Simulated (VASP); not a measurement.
# CdTe: geometry relaxation (part 1 of 5)

- system: CdTe (slab, 10 atoms in the cell)
- method: Kohn-Sham DFT of a periodic cell, PBEsol, VASP PAW PBE potentials, recommended, no spin polarisation (VASP 6.6.1)

The structure derives from an entry of the Crystallography Open Database.

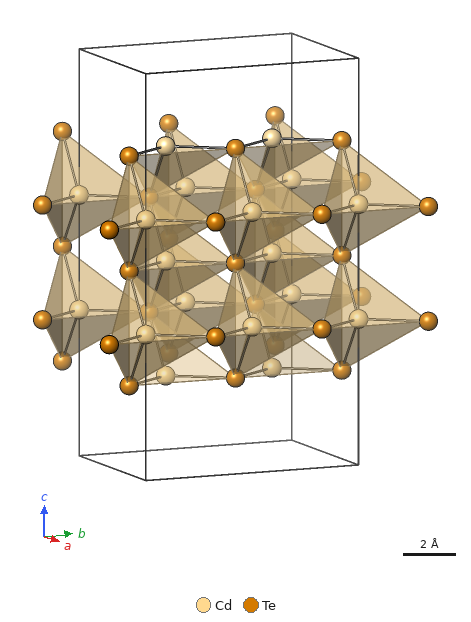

*The structure as given in the input (polyhedral view of the 1 × 2 repeat of the cell, with the vacuum cut short, seen slightly off an axis; polyhedra are completed across the faces of the cell). An atom can appear more than once, as a periodic image.*

### INCAR
```
SYSTEM = CdTe
ALGO = Fast
DIPOL = 0.5 0.5 0.500
EDIFF = 1E-6
EDIFFG = -0.015
ENCUT = 520
GGA = PS
IBRION = 2
IDIPOL = 3
ISIF = 2
ISMEAR = 0
KPAR = 8
LASPH = .TRUE.
LCHARG = .FALSE.
LDIPOL = .TRUE.
LREAL = .FALSE.
LWAVE = .FALSE.
NELM = 100
NSW = 100
PREC = Accurate
SIGMA = 0.05
```

### KPOINTS
```
k-points
0
G
  4 6 1
  0 0 0
```

### POSCAR
```
CdTe
1.0
    6.4100000000      0.0000000000      0.0000000000
    0.0000000000      4.5325544670      0.0000000000
    0.0000000000      0.0000000000     25.0651089350
Cd Te
5 5
Direct
    0.5000000000      0.5000000000      0.3191687705
    0.0000000000      0.0000000000      0.4095843852
    0.5000000000      0.5000000000      0.5000000000
    0.0000000000      0.0000000000      0.5904156148
    0.5000000000      0.5000000000      0.6808312295
    0.7500000000      0.0000000000      0.3191687705
    0.2500000000      0.5000000000      0.4095843852
    0.7500000000      0.0000000000      0.5000000000
    0.2500000000      0.5000000000      0.5904156148
    0.7500000000      0.0000000000      0.6808312295
```

Hardware: 8 threads of Intel Xeon @ 2.50GHz (Skylake/Cascade Lake), 176 GiB of memory available, shared host.

Command:
```bash
cat potpaw_PBE.64/Cd/POTCAR potpaw_PBE.64/Te/POTCAR > POTCAR
mpirun -np 8 vasp_std > vasp.out
```

### OSZICAR
```
N       E                     dE             d eps       ncg     rms          rms(c)
DAV:   1     0.651521092072E+03    0.65152E+03   -0.34600E+04  1296   0.130E+03
DAV:   2     0.271482852620E+02   -0.62437E+03   -0.60721E+03  1558   0.300E+02
DAV:   3    -0.257914425994E+02   -0.52940E+02   -0.52603E+02  1488   0.881E+01
DAV:   4    -0.273145853803E+02   -0.15231E+01   -0.15205E+01  1608   0.136E+01
DAV:   5    -0.273504471690E+02   -0.35862E-01   -0.35859E-01  1644   0.218E+00    0.125E+01
RMM:   6    -0.256765296785E+02    0.16739E+01   -0.37379E+00  1296   0.782E+00    0.982E+00
RMM:   7    -0.255125474532E+02    0.16398E+00   -0.17711E+00  1296   0.340E+00    0.283E+00
RMM:   8    -0.255015870272E+02    0.10960E-01   -0.10452E-01  1300   0.144E+00    0.898E-01
RMM:   9    -0.255010509229E+02    0.53610E-03   -0.22802E-02  1296   0.513E-01    0.441E-01
RMM:  10    -0.255026536045E+02   -0.16027E-02   -0.48881E-03  1334   0.253E-01    0.118E-01
RMM:  11    -0.255036810456E+02   -0.10274E-02   -0.13700E-03  1359   0.118E-01    0.743E-02
RMM:  12    -0.255038647776E+02   -0.18373E-03   -0.41463E-04  1339   0.655E-02    0.487E-02
RMM:  13    -0.255038880888E+02   -0.23311E-04   -0.80740E-05  1424   0.271E-02    0.618E-02
RMM:  14    -0.255040199975E+02   -0.13191E-03   -0.64788E-05  1303   0.193E-02    0.672E-02
RMM:  15    -0.255041155197E+02   -0.95522E-04   -0.29769E-05  1257   0.166E-02    0.820E-02
RMM:  16    -0.255041536034E+02   -0.38084E-04   -0.77108E-06   938   0.788E-03    0.104E-01
RMM:  17    -0.255042194819E+02   -0.65879E-04   -0.32617E-05  1242   0.108E-02    0.154E-01
RMM:  18    -0.255042245925E+02   -0.51106E-05   -0.12429E-06   779   0.311E-03    0.167E-01
RMM:  19    -0.255042217280E+02    0.28645E-05   -0.24421E-07   635   0.172E-03    0.157E-01
RMM:  20    -0.255042612800E+02   -0.39552E-04   -0.23791E-05  1198   0.105E-02    0.245E-01
RMM:  21    -0.255042366299E+02    0.24650E-04   -0.15542E-05  1075   0.924E-03    0.169E-01
RMM:  22    -0.255042222185E+02    0.14411E-04   -0.26131E-05  1285   0.113E-02    0.838E-02
RMM:  23    -0.255042220570E+02    0.16158E-06   -0.13321E-05  1083   0.852E-03    0.233E-02
RMM:  24    -0.255042256140E+02   -0.35571E-05   -0.18582E-06   812   0.314E-03    0.370E-03
RMM:  25    -0.255042311207E+02   -0.55066E-05   -0.47508E-07   509   0.169E-03    0.445E-03
RMM:  26    -0.255042349916E+02   -0.38710E-05   -0.28771E-07   412   0.127E-03    0.158E-03
RMM:  27    -0.255042382510E+02   -0.32594E-05   -0.21634E-07   548   0.129E-03    0.175E-03
RMM:  28    -0.255042413175E+02   -0.30664E-05   -0.41448E-08   249   0.832E-04    0.253E-03
RMM:  29    -0.255042420931E+02   -0.77560E-06   -0.11298E-08   216   0.811E-04
   1 F= -.25504242E+02 E0= -.25504242E+02  d E =-.255042E+02
       N       E                     dE             d eps       ncg     rms          rms(c)
DAV:   1    -0.256311485217E+02   -0.12691E+00   -0.44612E+01  1344   0.259E+01    0.106E+00
RMM:   2    -0.256593489393E+02   -0.28200E-01   -0.31947E-01  1296   0.258E+00    0.314E-01
RMM:   3    -0.256630511792E+02   -0.37022E-02   -0.42941E-02  1302   0.933E-01    0.249E-01
RMM:   4    -0.256632100882E+02   -0.15891E-03   -0.73724E-03  1317   0.377E-01    0.189E-01
RMM:   5    -0.256632784289E+02   -0.68341E-04   -0.23651E-03  1328   0.191E-01    0.480E-02
RMM:   6    -0.256633377854E+02   -0.59356E-04   -0.31012E-04  1382   0.695E-02    0.215E-02
RMM:   7    -0.256633789877E+02   -0.41202E-04   -0.86294E-05  1331   0.371E-02    0.849E-03
RMM:   8    -0.256633955310E+02   -0.16543E-04   -0.16139E-05  1260   0.162E-02    0.679E-03
RMM:   9    -0.256634178703E+02   -0.22339E-04   -0.39161E-06   865   0.734E-03    0.208E-03
RMM:  10    -0.256634285517E+02   -0.10681E-04   -0.16290E-06   784   0.370E-03    0.112E-03
RMM:  11    -0.256634411247E+02   -0.12573E-04   -0.14099E-06   757   0.286E-03    0.550E-04
RMM:  12    -0.256634443870E+02   -0.32624E-05   -0.27994E-07   533   0.146E-03    0.281E-04
RMM:  13    -0.256634486695E+02   -0.42824E-05   -0.57801E-07   468   0.140E-03    0.191E-04
RMM:  14    -0.256634493011E+02   -0.63167E-06   -0.78958E-08   298   0.919E-04
   2 F= -.25663449E+02 E0= -.25663449E+02  d E =-.159207E+00
       N       E                     dE             d eps       ncg     rms          rms(c)
DAV:   1    -0.255187823200E+02    0.14467E+00   -0.42148E+02  1308   0.823E+01    0.425E+00
RMM:   2    -0.258833797134E+02   -0.36460E+00   -0.39859E+00  1296   0.111E+01    0.133E+00
RMM:   3    -0.259162896921E+02   -0.32910E-01   -0.39342E-01  1306   0.294E+00    0.104E+00
RMM:   4    -0.259205068556E+02   -0.42172E-02   -0.78375E-02  1363   0.118E+00    0.101E+00
RMM:   5    -0.259202541441E+02    0.25271E-03   -0.10800E-02  1352   0.475E-01    0.595E-01
RMM:   6    -0.259205807840E+02   -0.32664E-03   -0.86434E-03  1296   0.339E-01    0.249E-01
RMM:   7    -0.259206601912E+02   -0.79407E-04   -0.91546E-04  1328   0.118E-01    0.190E-01
RMM:   8    -0.259207912867E+02   -0.13110E-03   -0.13993E-03  1296   0.134E-01    0.102E-01
RMM:   9    -0.259208294101E+02   -0.38123E-04   -0.12527E-04  1303   0.504E-02    0.460E-02
RMM:  10    -0.259209139198E+02   -0.84510E-04   -0.69194E-05  1295   0.321E-02    0.143E-02
RMM:  11    -0.259209999423E+02   -0.86022E-04   -0.24786E-05  1154   0.153E-02    0.107E-02
RMM:  12    -0.259210022852E+02   -0.23429E-05   -0.47310E-06   942   0.770E-03    0.510E-03
RMM:  13    -0.259210405217E+02   -0.38237E-04   -0.64381E-06   894   0.638E-03    0.843E-03
RMM:  14    -0.259210555650E+02   -0.15043E-04   -0.18206E-06   812   0.352E-03    0.363E-03
RMM:  15    -0.259210663569E+02   -0.10792E-04   -0.19525E-06   809   0.387E-03    0.273E-03
RMM:  16    -0.259210687511E+02   -0.23943E-05   -0.33151E-07   630   0.168E-03    0.815E-04
RMM:  17    -0.259210700902E+02   -0.13391E-05   -0.20502E-07   422   0.118E-03    0.543E-04
RMM:  18    -0.259210704019E+02   -0.31168E-06   -0.82003E-08   437   0.111E-03
   3 F= -.25921070E+02 E0= -.25921070E+02  d E =-.416828E+00
       N       E                     dE             d eps       ncg     rms          rms(c)
DAV:   1    -0.259074559638E+02    0.13614E-01   -0.51137E+01  1338   0.277E+01    0.984E-01
RMM:   2    -0.259396013455E+02   -0.32145E-01   -0.35927E-01  1296   0.276E+00    0.284E-01
RMM:   3    -0.259436951869E+02   -0.40938E-02   -0.47274E-02  1303   0.985E-01    0.268E-01
RMM:   4    -0.259438888457E+02   -0.19366E-03   -0.83481E-03  1328   0.398E-01    0.223E-01
RMM:   5    -0.259438491626E+02    0.39683E-04   -0.24567E-03  1319   0.198E-01    0.568E-02
RMM:   6    -0.259439284626E+02   -0.79300E-04   -0.39253E-04  1353   0.794E-02    0.252E-02
RMM:   7    -0.259439552502E+02   -0.26788E-04   -0.11887E-04  1371   0.400E-02    0.121E-02
RMM:   8    -0.259439750071E+02   -0.19757E-04   -0.20928E-05  1266   0.192E-02    0.889E-03
RMM:   9    -0.259439907253E+02   -0.15718E-04   -0.50425E-06   961   0.884E-03    0.405E-03
RMM:  10    -0.259440066729E+02   -0.15948E-04   -0.27985E-06   846   0.516E-03    0.403E-03
RMM:  11    -0.259440121911E+02   -0.55183E-05   -0.16312E-06   780   0.470E-03    0.156E-03
RMM:  12    -0.259440181258E+02   -0.59347E-05   -0.77548E-07   758   0.256E-03    0.718E-04
RMM:  13    -0.259440194109E+02   -0.12850E-05   -0.82754E-08   404   0.105E-03    0.286E-04
RMM:  14    -0.259440215574E+02   -0.21465E-05   -0.12869E-07   334   0.101E-03    0.202E-04
RMM:  15    -0.259440223874E+02   -0.82993E-06   -0.44297E-08   286   0.897E-04
   4 F= -.25944022E+02 E0= -.25944022E+02  d E =-.439780E+00
       N       E                     dE             d eps       ncg     rms          rms(c)
DAV:   1    -0.260144551763E+02   -0.70434E-01   -0.15805E+02  1296   0.512E+01    0.177E+00
RMM:   2    -0.261082815885E+02   -0.93826E-01   -0.10286E+00  1296   0.536E+00    0.645E-01
RMM:   3    -0.261200643444E+02   -0.11783E-01   -0.12486E-01  1320   0.166E+00    0.523E-01
RMM:   4    -0.261208892044E+02   -0.82486E-03   -0.21096E-02  1359   0.649E-01    0.449E-01
RMM:   5    -0.261204007257E+02    0.48848E-03   -0.37828E-03  1301   0.279E-01    0.197E-01
RMM:   6    -0.261205840415E+02   -0.18332E-03   -0.15323E-03  1301   0.165E-01    0.759E-02
RMM:   7    -0.261205263321E+02    0.57709E-04   -0.25701E-04  1326   0.649E-02    0.247E-02
RMM:   8    -0.261205619204E+02   -0.35588E-04   -0.26457E-04  1312   0.616E-02    0.380E-02
RMM:   9    -0.261205579069E+02    0.40135E-05   -0.74120E-05  1296   0.345E-02    0.112E-02
RMM:  10    -0.261205691942E+02   -0.11287E-04   -0.86246E-06  1044   0.114E-02    0.432E-03
RMM:  11    -0.261205702020E+02   -0.10078E-05   -0.32741E-06   881   0.714E-03    0.656E-03
RMM:  12    -0.261205718616E+02   -0.16596E-05   -0.67382E-07   759   0.348E-03    0.600E-03
RMM:  13    -0.261205738419E+02   -0.19804E-05   -0.44809E-07   757   0.257E-03    0.264E-03
RMM:  14    -0.261205751340E+02   -0.12921E-05   -0.31604E-07   739   0.203E-03    0.686E-04
RMM:  15    -0.261205754728E+02   -0.33878E-06   -0.42855E-08   377   0.976E-04
   5 F= -.26120575E+02 E0= -.26120575E+02  d E =-.176553E+00
       N       E                     dE             d eps       ncg     rms          rms(c)
DAV:   1    -0.246305303026E+02    0.14900E+01   -0.14915E+03  1296   0.172E+02    0.103E+01
RMM:   2    -0.262870167871E+02   -0.16565E+01   -0.18032E+01  1296   0.275E+01    0.500E+00
RMM:   3    -0.263544049294E+02   -0.67388E-01   -0.11012E+00  1302   0.520E+00    0.342E+00
RMM:   4    -0.263679152786E+02   -0.13510E-01   -0.21338E-01  1407   0.198E+00    0.279E+00
RMM:   5    -0.263671334707E+02    0.78181E-03   -0.25502E-02  1334   0.736E-01    0.190E+00
RMM:   6    -0.263659248264E+02    0.12086E-02   -0.14454E-02  1296   0.530E-01    0.659E-01
RMM:   7    -0.263664459894E+02   -0.52116E-03   -0.54273E-03  1296   0.335E-01    0.323E-01
RMM:   8    -0.263662954804E+02    0.15051E-03   -0.12358E-03  1305   0.139E-01    0.117E-01
RMM:   9    -0.263664726082E+02   -0.17713E-03   -0.73450E-04  1332   0.910E-02    0.144E-01
RMM:  10    -0.263664321606E+02    0.40448E-04   -0.16229E-04  1298   0.488E-02    0.364E-02
RMM:  11    -0.263664720557E+02   -0.39895E-04   -0.46961E-05  1343   0.278E-02    0.314E-02
RMM:  12    -0.263664772653E+02   -0.52096E-05   -0.78797E-06  1032   0.109E-02    0.176E-02
RMM:  13    -0.263664868687E+02   -0.96034E-05   -0.28828E-06   853   0.575E-03    0.719E-03
RMM:  14    -0.263664976821E+02   -0.10813E-04   -0.26387E-06   831   0.483E-03    0.784E-03
RMM:  15    -0.263664997081E+02   -0.20260E-05   -0.34664E-07   732   0.229E-03    0.741E-04
RMM:  16    -0.263665030637E+02   -0.33556E-05   -0.32494E-07   603   0.172E-03    0.307E-03
RMM:  17    -0.263665029767E+02    0.86942E-07   -0.44581E-08   375   0.102E-03
   6 F= -.26366503E+02 E0= -.26366503E+02  d E =-.422481E+00
       N       E                     dE             d eps       ncg     rms          rms(c)
DAV:   1    -0.263289355676E+02    0.37567E-01   -0.13347E+02  1368   0.473E+01    0.215E+00
RMM:   2    -0.263990025199E+02   -0.70067E-01   -0.82214E-01  1296   0.483E+00    0.548E-01
RMM:   3    -0.264073387577E+02   -0.83362E-02   -0.10016E-01  1302   0.151E+00    0.336E-01
RMM:   4    -0.264075777153E+02   -0.23896E-03   -0.15858E-02  1341   0.589E-01    0.325E-01
RMM:   5    -0.264069765781E+02    0.60114E-03   -0.47170E-03  1303   0.296E-01    0.743E-02
RMM:   6    -0.264070529995E+02   -0.76421E-04   -0.93165E-04  1349   0.121E-01    0.456E-02
RMM:   7    -0.264070378645E+02    0.15135E-04   -0.20406E-04  1373   0.522E-02    0.323E-02
RMM:   8    -0.264070493155E+02   -0.11451E-04   -0.10869E-04  1296   0.419E-02    0.228E-02
RMM:   9    -0.264070450029E+02    0.43126E-05   -0.27161E-05  1296   0.216E-02    0.557E-03
RMM:  10    -0.264070472859E+02   -0.22830E-05   -0.59729E-06  1096   0.102E-02    0.525E-03
RMM:  11    -0.264070482378E+02   -0.95189E-06   -0.22731E-06   781   0.621E-03
   7 F= -.26407048E+02 E0= -.26407048E+02  d E =-.405453E-01
       N       E                     dE             d eps       ncg     rms          rms(c)
DAV:   1    -0.264068738049E+02    0.17348E-03   -0.37641E+00  1374   0.786E+00    0.354E-01
RMM:   2    -0.264085640880E+02   -0.16903E-02   -0.20483E-02  1296   0.675E-01    0.814E-02
RMM:   3    -0.264088011459E+02   -0.23706E-03   -0.28116E-03  1300   0.250E-01    0.549E-02
RMM:   4    -0.264087932506E+02    0.78953E-05   -0.43241E-04  1314   0.968E-02    0.400E-02
RMM:   5    -0.264087897822E+02    0.34684E-05   -0.13496E-04  1304   0.506E-02    0.104E-02
RMM:   6    -0.264087914162E+02   -0.16340E-05   -0.25639E-05  1400   0.186E-02    0.114E-02
RMM:   7    -0.264087921096E+02   -0.69337E-06   -0.38145E-06   928   0.801E-03
   8 F= -.26408792E+02 E0= -.26408792E+02  d E =-.422891E-01
       N       E                     dE             d eps       ncg     rms          rms(c)
DAV:   1    -0.264109616558E+02   -0.21702E-02   -0.26365E+00  1314   0.638E+00    0.371E-01
RMM:   2    -0.264130560498E+02   -0.20944E-02   -0.23340E-02  1296   0.645E-01    0.904E-02
RMM:   3    -0.264133581044E+02   -0.30205E-03   -0.30443E-03  1306   0.247E-01    0.726E-02
RMM:   4    -0.264133836704E+02   -0.25566E-04   -0.51988E-04  1333   0.101E-01    0.459E-02
RMM:   5    -0.264133933619E+02   -0.96916E-05   -0.12407E-04  1330   0.468E-02    0.108E-02
RMM:   6    -0.264133956452E+02   -0.22833E-05   -0.19722E-05  1282   0.179E-02    0.700E-03
RMM:   7    -0.264133962456E+02   -0.60039E-06   -0.40619E-06   989   0.829E-03
   9 F= -.26413396E+02 E0= -.26413396E+02  d E =-.460414E-02
       N       E                     dE             d eps       ncg     rms          rms(c)
DAV:   1    -0.264134015447E+02   -0.58995E-05   -0.11980E+00  1338   0.430E+00    0.250E-01
RMM:   2    -0.264143526743E+02   -0.95113E-03   -0.10599E-02  1296   0.435E-01    0.609E-02
RMM:   3    -0.264144910264E+02   -0.13835E-03   -0.13884E-03  1307   0.167E-01    0.490E-02
RMM:   4    -0.264145032656E+02   -0.12239E-04   -0.23831E-04  1333   0.680E-02    0.311E-02
RMM:   5    -0.264145080973E+02   -0.48317E-05   -0.56335E-05  1317   0.316E-02    0.714E-03
RMM:   6    -0.264145092435E+02   -0.11462E-05   -0.90250E-06  1126   0.122E-02    0.444E-03
RMM:   7    -0.264145095961E+02   -0.35260E-06   -0.18228E-06   784   0.570E-03
  10 F= -.26414510E+02 E0= -.26414510E+02  d E =-.571749E-02
       N       E                     dE             d eps       ncg     rms          rms(c)
DAV:   1    -0.264145069958E+02    0.22477E-05   -0.37602E-02  1428   0.762E-01    0.443E-02
RMM:   2    -0.264145372023E+02   -0.30207E-04   -0.33495E-04  1296   0.771E-02    0.108E-02
RMM:   3    -0.264145418509E+02   -0.46486E-05   -0.44186E-05  1298   0.298E-02    0.860E-03
RMM:   4    -0.264145424527E+02   -0.60179E-06   -0.76265E-06  1122   0.122E-02
  11 F= -.26414542E+02 E0= -.26414542E+02  d E =-.575034E-02
       N       E                     dE             d eps       ncg     rms          rms(c)
DAV:   1    -0.264146537224E+02   -0.11187E-03   -0.31789E+00  1302   0.719E+00    0.205E-01
RMM:   2    -0.264160240569E+02   -0.13703E-02   -0.15407E-02  1296   0.588E-01    0.532E-02
RMM:   3    -0.264162313216E+02   -0.20726E-03   -0.22086E-03  1336   0.220E-01    0.480E-02
RMM:   4    -0.264162267740E+02    0.45476E-05   -0.29946E-04  1313   0.805E-02    0.300E-02
RMM:   5    -0.264162291294E+02   -0.23554E-05   -0.81433E-05  1298   0.407E-02    0.823E-03
RMM:   6    -0.264162295846E+02   -0.45515E-06   -0.15520E-05  1341   0.160E-02    0.593E-03
RMM:   7    -0.264162308645E+02   -0.12799E-05   -0.45487E-06  1074   0.878E-03    0.496E-03
RMM:   8    -0.264162313208E+02   -0.45634E-06   -0.85277E-07   755   0.409E-03
  12 F= -.26416231E+02 E0= -.26416231E+02  d E =-.168887E-02
       N       E                     dE             d eps       ncg     rms          rms(c)
DAV:   1    -0.264161648856E+02    0.65979E-04   -0.10700E+00  1320   0.417E+00    0.119E-01
RMM:   2    -0.264166240758E+02   -0.45919E-03   -0.51784E-03  1296   0.340E-01    0.309E-02
RMM:   3    -0.264166943104E+02   -0.70235E-04   -0.74737E-04  1342   0.128E-01    0.284E-02
RMM:   4    -0.264166922599E+02    0.20505E-05   -0.99234E-05  1306   0.461E-02    0.160E-02
```

Timing: the PBEsol relaxation behind this (10 atoms in its input) took 57 min (wall time) on 8 MPI ranks of Intel Xeon Platinum 8259CL (Skylake/Cascade Lake). The machine was shared, so the time is rough.
